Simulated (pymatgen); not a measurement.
# Which form of ZnGeO₃?

ZnGeO₃ is shown here in two structures: trigonal R3̄ with a = 5.045 Å and c = 14.083 Å, and trigonal R3c with a = 5.094 Å and c = 13.263 Å; both cells were computed by DFT. Both patterns are computed, not measured: kinematic X-ray intensities for Cu Kα₁ radiation (1.5406 Å) from 0° to 70°, with B factors of 1.0 to 1.5 Å² and neutral spherical atoms. Lines under 1 % of the strongest are left out.

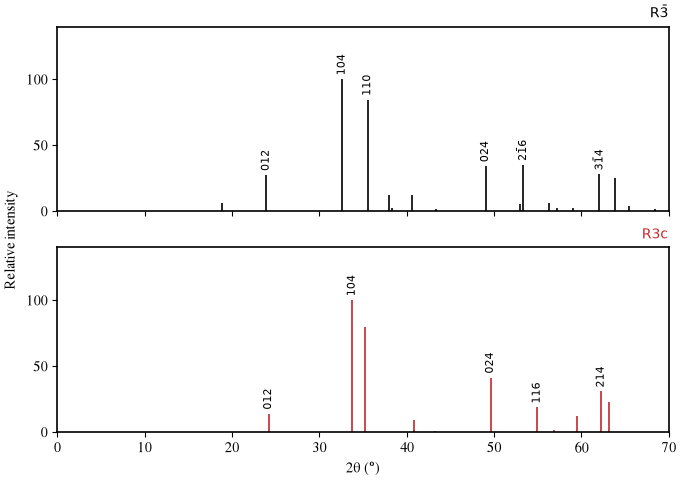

A line at 32.64° (100 %) points to R3̄: R3c has none within 0.6° of it. A line at 33.79° (100 %) points to R3c: R3̄ has none within 0.6° of it. The R3̄ form takes 10.3 Å³ an atom, the R3c form 9.9 Å³. The simulation doesn't tell which of the two is stable.

Run times and hardware (pymatgen, X-ray powder pattern, ZnGeO3): 2 runs, 1.1 to 1.4 s each, on 1 thread of Intel Xeon 6975P-C (Granite Rapids), shared host.
